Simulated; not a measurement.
# How the atoms sit in BaTiO₃

BaTiO₃ (space group P4mm, No. 99), a = 3.937 Å and c = 3.977 Å. This is the relaxed structure, by PBEsol with D3(BJ) dispersion.

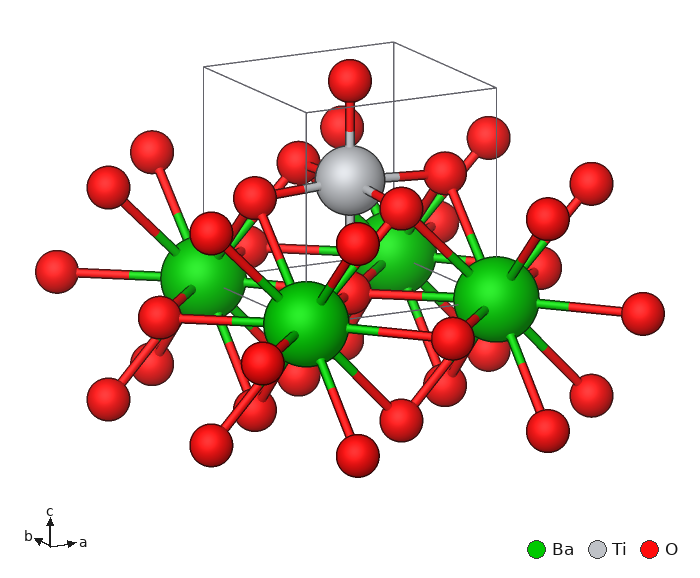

The frame is the conventional cell. Atoms beyond the cell are drawn where they complete the neighbours of those inside.

Around each Ba lie twelve O, at the corners of a cuboctahedron, 2.76–2.84 Å away. Each Ti has six O neighbours, five at 1.87–1.97 Å and one at 2.11 Å, at the corners of a distorted octahedron. The BaO₁₂ cuboctahedra share faces and corners with one another. The TiO₆ octahedra share corners with one another. Each O is bound to four Ba and two Ti. Taken together, the bonds run through the whole crystal in three dimensions.

The conventional cell holds 1 formula unit in 61.6 Å³, which makes a density of 6.28 g/cm³.

Cost of the run (cell relaxation, PBEsol+D3(BJ), BaTiO3, 5 atoms, k-mesh 6×6×6, cutoff 420 eV): 16 s of wall time on 4 threads of Intel Xeon Platinum 8488C (Sapphire Rapids), shared host.
